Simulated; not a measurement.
## C₂H₃AlF (charge −1): geometry relaxation

- system: C₂H₃AlF, charge −1
- method: RKS PBE0-D4/def2-TZVPD

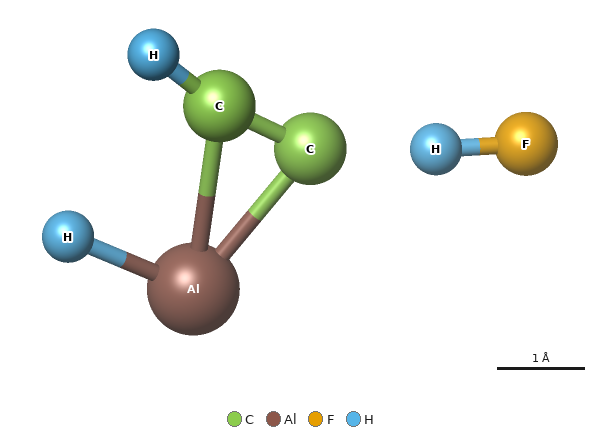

Fig. 1: The input geometry (ball-and-stick view, seen at a tilt). Sticks mark near contacts. Bond lengths as drawn: Al–C 2.15 to 2.34 Å, Al–H 1.71 Å, C–C 1.27 Å, C–H 1.08 Å and F–H 1.07 Å.

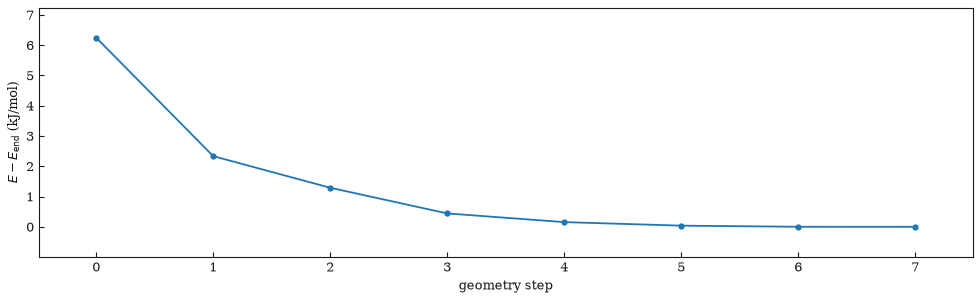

Fig. 2: Progress of the relaxation, step by step (the first geometry is step 0 here and step 1 in the log).

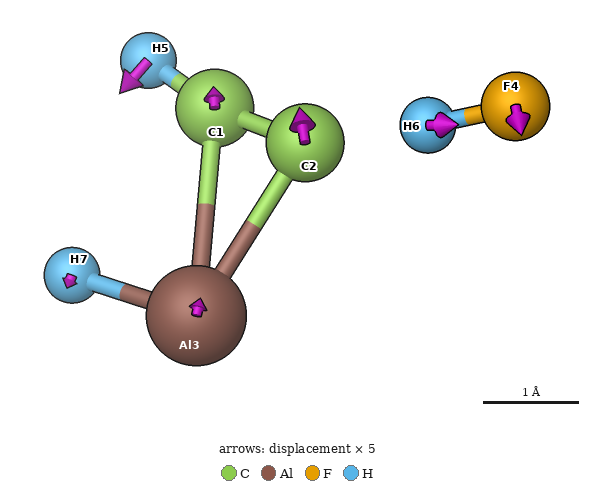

Fig. 3: The starting structure with the displacements as pink arrows, magnified 5 times (ball-and-stick view, seen at a tilt). The two geometries are laid on each other by the best rigid fit. The atom that moves furthest after the best rigid fit is H5 (0.096 Å). By element the largest moves are H 0.096 Å, C 0.088 Å, F 0.074 Å, Al 0.041 Å. Among the contacts that change: F4–H6 1.065 → 1.006 Å, C1–C2 1.270 → 1.244 Å, C2–Al3 2.151 → 2.173 Å, C1–H5 1.083 → 1.066 Å. Among the angles that change: Al3–C1–H5 126.3° → 119.6°, C2–C1–H5 168.3° → 174.3°, C1–Al3–H7 67.8° → 69.9°. After 7 geometry steps the energy has fallen by 6.25 kJ/mol. Largest force component: 1.6 eV/Å at the start, 0.002 eV/Å at the end. (Atoms are counted from 1 in the order of the input.)

The input and output of the run follow.

Input
```yaml
crystal:
  periodic: [false, false, false]
  atoms:
    - {symbol: C, position_ang: [0.466170, 0.703789, 0.560285]}
    - {symbol: C, position_ang: [-0.554430, 0.883257, -0.174546]}
    - {symbol: Al, position_ang: [0.243721, -0.835295, -1.192539]}
    - {symbol: F, position_ang: [-2.694797, 2.120647, -0.846590]}
    - {symbol: H, position_ang: [1.260097, 0.727476, 1.296772]}
    - {symbol: H, position_ang: [-1.811231, 1.579688, -0.599545]}
    - {symbol: H, position_ang: [1.632410, -1.132597, -0.246721]}
basis:
  gaussian: {orbitals: def2-TZVPD}
total_charge: -1
hamiltonian: {xc: pbe0, dispersion: d4}
relax: {f_tol: 0.005, max_steps: 200}
```

Run as:
```bash
dft run in.yaml --threads 2 --pin off --events-out ev --progress --plain --max-ram 4352MiB
```

Output
```
Functional definition: PBE0
  name "PBE0"
  cite "Adamo & Barone, J. Chem. Phys. 110, 6158 (1999) doi:10.1063/1.478522"
  cite "Perdew, Burke & Ernzerhof, Phys. Rev. Lett. 77, 3865 (1996) doi:10.1103/PhysRevLett.77.3865"
  parent pbe
  parameter a = 0.25
  parameter kappa = 0.804
  parameter beta = 0.06672455060314922
  exchange = (1 - a)*pbe_x(kappa = kappa, mu = beta*pi^2/3) + a*exact_x
  correlation = pbe_c(beta = beta)
992 factors; their error is unknown
mean field evaluation 1: about -11426.6990 eV, gradient 3.0e1 eV
mean field evaluation 2: about -11424.6726 eV, gradient 3.9e1 eV
mean field evaluation 4: about -11428.8529 eV, gradient 3.8e0 eV
mean field evaluation 8: about -11428.8883 eV, gradient 8.3e-2 eV
mean field evaluation 16: about -11428.9092 eV, gradient 5.2e-5 eV
mean field -11428.90919633 eV, -420.0046661721 hartree, gradient 5.2e-5 eV, S^2 0.000000; 0 other end points of the search recorded, 0 dependent functions left out
the calculation of the forces begins
reference -11428.90923559 eV, -420.0046676148 hartree; 19, 19 occupied and 165, 165 virtual orbitals, 992 factors
relax step   1: F+E_penalty+E_count = -11429.02067032 eV  Δ(F+E_penalty+E_count) = +0.000e0 eV  max|allowed force component| = 1.557e0 eV/Å  Δτ_max = 0.0000 Å  (30 SCF iters, accepted)
these checks for a lower state are left out or cut short: starts, cluster_reference, orbital_swaps, neighbouring_geometries, increment
992 factors; their error is unknown
mean field -11428.95032229 eV, -420.0061775233 hartree, gradient 2.5e-5 eV, S^2 0.000000; 0 other end points of the search recorded, 0 dependent functions left out
the calculation of the forces begins
reference -11428.95036157 eV, -420.0061789668 hartree; 19, 19 occupied and 165, 165 virtual orbitals, 992 factors
relax step   2: F+E_penalty+E_count = -11429.06120673 eV  Δ(F+E_penalty+E_count) = -4.054e-2 eV  max|allowed force component| = 4.618e-1 eV/Å  Δτ_max = 0.0297 Å  (35 SCF iters, accepted)
these checks for a lower state are left out or cut short: starts, cluster_reference, orbital_swaps, neighbouring_geometries, increment
992 factors; their error is unknown
mean field -11428.96126184 eV, -420.0065795444 hartree, gradient 2.5e-5 eV, S^2 0.000000; 0 other end points of the search recorded, 0 dependent functions left out
the calculation of the forces begins
reference -11428.96130136 eV, -420.0065809968 hartree; 19, 19 occupied and 165, 165 virtual orbitals, 992 factors
relax step   3: F+E_penalty+E_count = -11429.07202974 eV  Δ(F+E_penalty+E_count) = -1.082e-2 eV  max|allowed force component| = 2.675e-1 eV/Å  Δτ_max = 0.0209 Å  (36 SCF iters, accepted)
these checks for a lower state are left out or cut short: starts, cluster_reference, orbital_swaps, neighbouring_geometries, increment
992 factors; their error is unknown
mean field evaluation 32: about -11428.9228 eV, gradient 4.2e0 eV
mean field -11428.97020007 eV, -420.0069080183 hartree, gradient 2.2e-5 eV, S^2 0.000000; 0 other end points of the search recorded, 0 dependent functions left out
the calculation of the forces begins
reference -11428.97023999 eV, -420.0069094854 hartree; 19, 19 occupied and 165, 165 virtual orbitals, 992 factors
relax step   4: F+E_penalty+E_count = -11429.08082037 eV  Δ(F+E_penalty+E_count) = -8.791e-3 eV  max|allowed force component| = 2.602e-1 eV/Å  Δτ_max = 0.0439 Å  (35 SCF iters, accepted)
these checks for a lower state are left out or cut short: starts, cluster_reference, orbital_swaps, neighbouring_geometries, increment
992 factors; their error is unknown
mean field -11428.97238045 eV, -420.0069881459 hartree, gradient 2.6e-5 eV, S^2 0.000000; 0 other end points of the search recorded, 0 dependent functions left out
the calculation of the forces begins
reference -11428.97242050 eV, -420.0069896175 hartree; 19, 19 occupied and 165, 165 virtual orbitals, 992 factors
relax step   5: F+E_penalty+E_count = -11429.08379604 eV  Δ(F+E_penalty+E_count) = -2.976e-3 eV  max|allowed force component| = 9.518e-2 eV/Å  Δτ_max = 0.0488 Å  (35 SCF iters, accepted)
these checks for a lower state are left out or cut short: starts, cluster_reference, orbital_swaps, neighbouring_geometries, increment
992 factors; their error is unknown
mean field -11428.97325578 eV, -420.0070203135 hartree, gradient 2.4e-5 eV, S^2 0.000000; 0 other end points of the search recorded, 0 dependent functions left out
the calculation of the forces begins
reference -11428.97329583 eV, -420.0070217855 hartree; 19, 19 occupied and 165, 165 virtual orbitals, 992 factors
relax step   6: F+E_penalty+E_count = -11429.08500734 eV  Δ(F+E_penalty+E_count) = -1.211e-3 eV  max|allowed force component| = 1.108e-1 eV/Å  Δτ_max = 0.0142 Å  (36 SCF iters, accepted)
these checks for a lower state are left out or cut short: starts, cluster_reference, orbital_swaps, neighbouring_geometries, increment
992 factors; their error is unknown
mean field -11428.97341788 eV, -420.0070262707 hartree, gradient 2.4e-5 eV, S^2 0.000000; 0 other end points of the search recorded, 0 dependent functions left out
the calculation of the forces begins
reference -11428.97345791 eV, -420.0070277417 hartree; 19, 19 occupied and 165, 165 virtual orbitals, 992 factors
relax step   7: F+E_penalty+E_count = -11429.08539113 eV  Δ(F+E_penalty+E_count) = -3.838e-4 eV  max|allowed force component| = 2.671e-2 eV/Å  Δτ_max = 0.0088 Å  (36 SCF iters, accepted)
these checks for a lower state are left out or cut short: starts, cluster_reference, orbital_swaps, neighbouring_geometries, increment
992 factors; their error is unknown
mean field evaluation 64: about -11428.9734 eV, gradient 5.2e-3 eV
mean field -11428.97339717 eV, -420.0070255097 hartree, gradient 2.4e-5 eV, S^2 0.000000; 0 other end points of the search recorded, 0 dependent functions left out
the calculation of the forces begins
reference -11428.97343719 eV, -420.0070269804 hartree; 19, 19 occupied and 165, 165 virtual orbitals, 992 factors
relax step   8: F+E_penalty+E_count = -11429.08541093 eV  Δ(F+E_penalty+E_count) = -1.981e-5 eV  max|allowed force component| = 2.047e-3 eV/Å  Δτ_max = 0.0020 Å  (37 SCF iters, accepted)
992 factors; their error is unknown
mean field -11428.97339717 eV, -420.0070255097 hartree, gradient 2.4e-5 eV, S^2 0.000000; 1 other end points of the search recorded, 0 dependent functions left out
the calculation of the forces begins
reference -11428.97343719 eV, -420.0070269804 hartree; 19, 19 occupied and 165, 165 virtual orbitals, 992 factors
Total energy: -11429.08545095 eV, -420.0111434101 hartree
Atom 0 at     0.478106     0.734166     0.601447 Å, force    -0.000223    -0.000097    -0.000303 eV/Å
Atom 1 at    -0.527295     0.928908    -0.104368 Å, force    -0.001489     0.000022    -0.001196 eV/Å
Atom 2 at     0.241720    -0.805416    -1.164181 Å, force    -0.000774     0.000333    -0.000383 eV/Å
Atom 3 at    -2.720152     2.084547    -0.905530 Å, force    -0.000293     0.000904     0.000579 eV/Å
Atom 4 at     1.309246     0.651797     1.264271 Å, force     0.002018     0.000280     0.002047 eV/Å
Atom 5 at    -1.877871     1.610381    -0.628422 Å, force    -0.000328    -0.000688    -0.000960 eV/Å
Atom 6 at     1.638187    -1.157418    -0.266101 Å, force     0.001090    -0.000754     0.000216 eV/Å
Dipole moment:     0.354090     0.204437     0.524018 e Å
```

Trajectory as extended XYZ (Å, eV, eV/Å), 8 frames, from step=1 to step=8
```
7
Properties=species:S:1:pos:R:3:forces:R:3 step=1 energy=-11429.02067
C     0.4662    0.7038    0.5603   -1.1516   0.3023  -0.7284
C    -0.5544    0.8833   -0.1745    1.5568  -0.2525   1.1425
Al    0.2437   -0.8353   -1.1925    0.1196   0.0087   0.1159
F    -2.6948    2.1206   -0.8466    0.5923  -0.3585   0.1699
H     1.2601    0.7275    1.2968   -0.4015  -0.0785  -0.4397
H    -1.8112    1.5797   -0.5995   -0.6270   0.3571  -0.2025
H     1.6324   -1.1326   -0.2467   -0.0886   0.0214  -0.0577
7
Properties=species:S:1:pos:R:3:forces:R:3 step=2 energy=-11429.06121
C     0.4572    0.7043    0.5528   -0.1590   0.1340  -0.0077
C    -0.5489    0.8895   -0.1633    0.3325  -0.0743   0.2235
Al    0.2497   -0.8305   -1.1824    0.0356  -0.0213   0.0104
F    -2.6831    2.1122   -0.8446    0.3558  -0.2117   0.1057
H     1.2498    0.7130    1.2729   -0.0933  -0.0606  -0.1448
H    -1.8105    1.5809   -0.5977   -0.4618   0.2470  -0.1651
H     1.6278   -1.1225   -0.2405   -0.0098  -0.0133  -0.0221
7
Properties=species:S:1:pos:R:3:forces:R:3 step=3 energy=-11429.07203
C     0.4559    0.7105    0.5578    0.0747   0.0753   0.1434
C    -0.5462    0.8976   -0.1526   -0.0136  -0.0394  -0.0521
Al    0.2559   -0.8265   -1.1729   -0.0078  -0.0383  -0.0456
F    -2.6842    2.1102   -0.8476    0.1343  -0.0877   0.0320
H     1.2503    0.7071    1.2673    0.0706  -0.0589   0.0037
H    -1.8269    1.5874   -0.6058   -0.2675   0.1462  -0.0926
H     1.6370   -1.1392   -0.2490    0.0094   0.0028   0.0112
7
Properties=species:S:1:pos:R:3:forces:R:3 step=4 energy=-11429.08082
C     0.4682    0.7098    0.5681    0.2447   0.0399   0.2602
C    -0.5349    0.9055   -0.1344   -0.2593   0.0116  -0.2212
Al    0.2604   -0.8245   -1.1668   -0.0354  -0.0140  -0.0459
F    -2.7040    2.1099   -0.8656   -0.0386   0.0133  -0.0212
H     1.2738    0.6827    1.2638    0.0685  -0.0420   0.0190
H    -1.8639    1.6064   -0.6198   -0.0126   0.0084  -0.0029
H     1.6422   -1.1428   -0.2480    0.0326  -0.0171   0.0120
7
Properties=species:S:1:pos:R:3:forces:R:3 step=5 energy=-11429.08380
C     0.4763    0.7256    0.5894   -0.0076   0.0607   0.0539
C    -0.5323    0.9389   -0.1080    0.0779  -0.0952  -0.0106
Al    0.2539   -0.8119   -1.1568   -0.0319   0.0177  -0.0170
F    -2.7276    2.0940   -0.8988    0.0361  -0.0278   0.0080
H     1.3041    0.6448    1.2580   -0.0250   0.0051  -0.0234
H    -1.8832    1.6151   -0.6287   -0.0330   0.0319  -0.0080
H     1.6507   -1.1595   -0.2580   -0.0165   0.0075  -0.0029
7
Properties=species:S:1:pos:R:3:forces:R:3 step=6 energy=-11429.08501
C     0.4802    0.7273    0.5962   -0.1108   0.0437  -0.0534
C    -0.5282    0.9290   -0.1054    0.0777  -0.0443   0.0184
Al    0.2461   -0.8104   -1.1644   -0.0172   0.0208   0.0045
F    -2.7220    2.0882   -0.9017   -0.0278   0.0196  -0.0124
H     1.3051    0.6564    1.2661    0.0484  -0.0154   0.0269
H    -1.8802    1.6144   -0.6290    0.0247  -0.0220   0.0130
H     1.6410   -1.1579   -0.2648    0.0050  -0.0025   0.0030
7
Properties=species:S:1:pos:R:3:forces:R:3 step=7 energy=-11429.08539
C     0.4782    0.7342    0.6013    0.0267  -0.0043   0.0208
C    -0.5268    0.9281   -0.1051   -0.0179   0.0058  -0.0110
Al    0.2420   -0.8054   -1.1643   -0.0019  -0.0026  -0.0041
F    -2.7203    2.0857   -0.9040    0.0081  -0.0074  -0.0007
H     1.3090    0.6532    1.2656   -0.0143   0.0006  -0.0127
H    -1.8781    1.6093   -0.6298   -0.0049   0.0082   0.0045
H     1.6379   -1.1582   -0.2666    0.0043  -0.0003   0.0032
7
Properties=species:S:1:pos:R:3:forces:R:3 step=8 energy=-11429.08541
C     0.4781    0.7342    0.6014   -0.0002  -0.0001  -0.0003
C    -0.5273    0.9289   -0.1044   -0.0015   0.0000  -0.0012
Al    0.2417   -0.8054   -1.1642   -0.0008   0.0003  -0.0004
F    -2.7202    2.0845   -0.9055   -0.0003   0.0009   0.0006
H     1.3092    0.6518    1.2643    0.0020   0.0003   0.0020
H    -1.8779    1.6104   -0.6284   -0.0003  -0.0007  -0.0010
H     1.6382   -1.1574   -0.2661    0.0011  -0.0008   0.0002
```

Results in brief

| quantity | value |
| --- | --- |
| outcome | converged |
| total energy | −11429.0855 eV |
| mean-field energy | −11428.9734 eV |
| dispersion energy | −0.1120 eV |
| SCF solution under orbital rotations | stable |
| largest force (length of the vector) at the end | 0.003 eV/Å |
| hardware | 2 threads of Arm Neoverse V2, 23 GiB of memory available, shared host |
| wall time | 30 s (CPU time 58 s) |
| peak memory | 0.38 GiB |
